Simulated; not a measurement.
# SiO2: what a guessed cell relaxes into, part 3 of 3

Aim: relax a trial structure of SiO2 and see where it ends.

DFT PBE+D3(BJ), scalar-relativistic, plane waves, PAW. The steps go on from the part before.

## 4. Relaxation on the finer mesh

The end of the coarse run is the new start.

Contents of input.yaml:

```yaml
crystal:
  lattice:
    - [2.6870727394, 0.0, 0.0]
    - [-1.3435363697, 2.3271959165, 0.0]
    - [0.0, 0.0, 36.27042412]
  atoms:
    - { symbol: Si, position: [-1.337e-07, -2.674e-07, 0.221572972] }
    - { symbol: Si, position: [-1.337e-07, -2.674e-07, 0.3574111593] }
    - { symbol: O, position: [0.3333365204, 0.6666730409, 0.2468440146] }
    - { symbol: O, position: [0.6666636133, 0.3333272266, 0.1962701154] }
    - { symbol: O, position: [0.6666636133, 0.3333272266, 0.3827140159] }
    - { symbol: O, position: [0.3333365204, 0.6666730409, 0.3321401167] }
  periodic: [true, true, false]
basis:
  ecutwfc: 420
kpoints:
  mp_grid: { grid: [12, 12, 1] }
hamiltonian:
  xc: pbe
  dispersion: d3bj
scf:
  occupations: { method: gaussian, width: 0.02 }
output:
  forces: true
  stress: true
  eigenvalues: true
  write_density: true
  write_potential: true
  elf: true
  volumetric_format: npy
relax:
  adjacent_minimum: "off"
  f_tol: 0.01
  max_steps: 80
  cell: { stress_2d_tol: 0.02 }
```

The run is started by

```bash
$ dft run input.yaml --threads 1 --pin off --max-ram 2560MiB --backend cpu --events-out ev --progress --plain --runs-dir out
```

Log (excerpt; [...] marks lines left out):

```text
Warning: crystal.periodic: the lattice vector that does not repeat stood 0.000° off the slab's normal, 36.270 Å along it as the deck builds it. The run solves the slab on a vector along the normal, 37.325 Å long, with every atom where it was (on the deck's vector they left 29.51 Å outside [...]
Warning: 8 symmetry operations that the atoms keep within the bar at which the run's group was sought (crystal.symmetry.tolerance 1.0e-5, or twice it) were not taken beside the 4 unitary ones that the detection took (of a slab, those that keep its plane). If the more symmetric cell is [...]
Warning: RAYON_NUM_THREADS=1 ignored (pool sized by the plan → 1); use --threads N
[...]
Pseudopotentials: kind: paw
Pseudopotential: Si, paw, valence charge 4, recommended cutoff 420 eV (normal), Si.paw
[...]
WARN: The output density's exchange-correlation potential varies sharply where the density is thin. Do not read a vacuum level from v_tot or v_xc, or from such a field of the output density. On a cell that repeats whose density bears no net charge and no dipole along the vacuum's axis use [...]
[... band rows left out ...]
[...]
  ° read free of the cell's end (the report's vacuum.weakly_bound_levels)
--- Relaxed structure (1 steps of the walk, 1 accepted, 1 SCFs on fresh bases) ---
  F+E_penalty+E_count = -3547.17253585 eV   max|allowed force component| = 5.669e-4 eV/Å   (the final SCF, on the basis selected at the relaxed cell)
  cell:  # Å, volume = 233.4048 Å³
    - [2.6870727394, 0.0, 0.0]
    - [-1.3435363697, 2.3271959165, 0.0]
    - [0.0, 0.0, 37.32479869144416]
  atoms:
    - { symbol: Si, position: [-1.336999999907482e-7, -2.674000000000001e-7, 0.21531383824478809] }
    - { symbol: Si, position: [-1.336999999907482e-7, -2.674000000000001e-7, 0.34731478233005053] }
    - { symbol: O, position: [0.3333365204500001, 0.6666730409, 0.23987100841558645] }
    - { symbol: O, position: [0.6666636133000001, 0.3333272266, 0.19072575277602666] }
    - { symbol: O, position: [0.6666636133000001, 0.3333272266, 0.3719028677988119] }
    - { symbol: O, position: [0.3333365204500001, 0.6666730409, 0.32275761215925214] }
```

Wall time 82 s (1 thread of Intel Xeon Platinum 8259CL at 2.50GHz (Skylake/Cascade Lake), shared host); peak memory 0.54 GiB.

The steps of the relaxation:

```csv
step,energy from step 1 (eV/cell),largest force component (eV/Å),area (Å²)
1,0.0000,0.0006,6.253
2,0.0000,0.0006,6.253
```

Step 1 is the start. The plane-wave basis is chosen anew at step 2, where the geometry repeats and the energy can jump. The program itself set the box along c to 37.3 Å, to cut off the images.

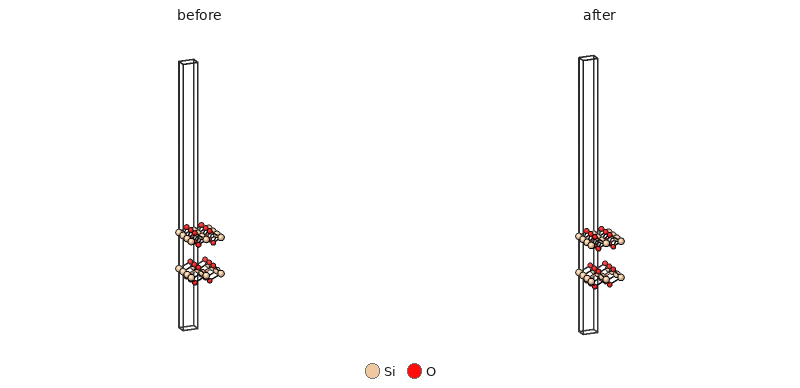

The sheet before (left) and after (right) the relaxation, at one scale.

```csv
,before,after
a (Å),2.687,2.687
b (Å),2.687,2.687
γ (°),120.0,120.0
area (Å²/atom),1.04,1.04
thickness between outermost nuclei (Å),6.76,6.76
shortest distance (Å),1.802,1.802
layer group,p-6m2 (No. 78),p-6m2 (No. 78)
```

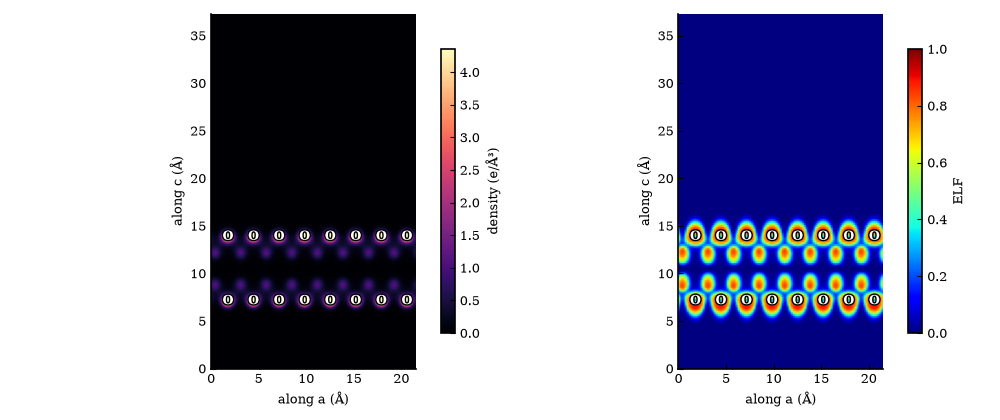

Density (left) and ELF (right) in a lattice plane of the grid's cell (edges 2.69 and 37.32 Å, at 0.333 of the third edge), which holds O. Only atoms in the plane are labelled; the density scale stops at 4.36 e/Å³. Both are smooth fields of the valence electrons: close to the nuclei they are not physical.

Outside the cores ELF peaks at 0.90 beside O, off the lines to its neighbours, 0.6 Å from O; 0.86 on the O–Si line, 0.6 Å from O.

## 5. Changed: ecutwfc 550 eV

Contents of input.yaml:

```yaml
crystal:
  lattice:
    - [2.6870727394, 0.0, 0.0]
    - [-1.3435363697, 2.3271959165, 0.0]
    - [0.0, 0.0, 37.3247986914]
  atoms:
    - { symbol: Si, position: [-1.337e-07, -2.674e-07, 0.2153138382] }
    - { symbol: Si, position: [-1.337e-07, -2.674e-07, 0.3473147823] }
    - { symbol: O, position: [0.3333365205, 0.6666730409, 0.2398710084] }
    - { symbol: O, position: [0.6666636133, 0.3333272266, 0.1907257528] }
    - { symbol: O, position: [0.6666636133, 0.3333272266, 0.3719028678] }
    - { symbol: O, position: [0.3333365205, 0.6666730409, 0.3227576122] }
  periodic: [true, true, false]
basis:
  ecutwfc: "550 eV"
kpoints:
  mp_grid: { grid: [12, 12, 1] }
hamiltonian:
  xc: pbe
  dispersion: d3bj
scf:
  occupations: { method: gaussian, width: 0.02 }
output:
  forces: true
  eigenvalues: true
  stress: true
```

The run is started by

```bash
$ dft run input.yaml --threads 1 --pin off --max-ram 2560MiB --backend cpu --events-out ev --progress --plain --runs-dir out
```

Log (excerpt; [...] marks lines left out):

```text
Warning: 8 symmetry operations that the atoms keep within the bar at which the run's group was sought (crystal.symmetry.tolerance 1.0e-5, or twice it) were not taken beside the 4 unitary ones that the detection took (of a slab, those that keep its plane). If the more symmetric cell is [...]
Warning: RAYON_NUM_THREADS=1 ignored (pool sized by the plan → 1); use --threads N
[...]
[... 3 set-up lines as earlier in the session ...]
[...]
  atom   2  Si     0.00000000     0.00001638    -0.00010242
  atom   3  O     -0.00000000    -0.00007768     0.00393000
  atom   4  O      0.00000000     0.00006129    -0.00490843
  atom   5  O      0.00000000     0.00006129     0.00490843
  atom   6  O     -0.00000000    -0.00007768    -0.00393000
[...]
--- 2D stress c σ (N/m, compression-positive) ---
        0.018154       0.000000       0.000000
        0.000000      -0.000277       0.000000
        0.000000       0.000000       0.000000
  P = ½ c Tr σ = 0.0089 N/m
--- Band table (eV; the first three rows and the last of 43) ---
[... band rows left out ...]
[...]
  ° read free of the cell's end (the report's vacuum.weakly_bound_levels)
```

It took 62 s on 1 thread of Intel Xeon Platinum 8259CL at 2.50GHz (Skylake/Cascade Lake), shared host; peak memory 0.67 GiB.

```csv
run,ending,energy change,gap (eV),force (eV/Å),cycles,time
step 4,converged,0,6.47,0.00,-,82 s
variant,converged,-3.7 meV/atom,6.47,0.00,8,62 s
```

Changing the cutoff moves the energy by -3.7 meV/atom. More plane waves (550 against 420 eV) lower the energy, so the reference carries about that much basis error.

## 6. Summary of results

This closing draws on all 3 parts. Changes of volume or cell count from the first structure of part 1.

| quantity | value |
| --- | --- |
| symmetry at the end (tolerance 0.02 Å) | layer group p-6m2 (No. 78) |
| relaxed cell | a = 2.687 Å, b = 2.687 Å, γ = 120.0° |
| area | 1.04 Å²/atom |
| thickness between outermost nuclei | 6.76 Å |
| energy over the elements (uncorrected; H, N, O, F and Cl as molecules) | -2.51 eV/atom |
| gap on the mesh | 6.47 eV |

**Reading.** The symmetry goes from layer group cm2m (No. 35) to layer group p-6m2 (No. 78), and the area per atom shrinks by 0.8 % from the first guess. It lies below the elements, which doesn't yet make it stable: competing phases were not computed in this session. No finished test with a distortion of lower symmetry is shown, so the end may be a saddle point.
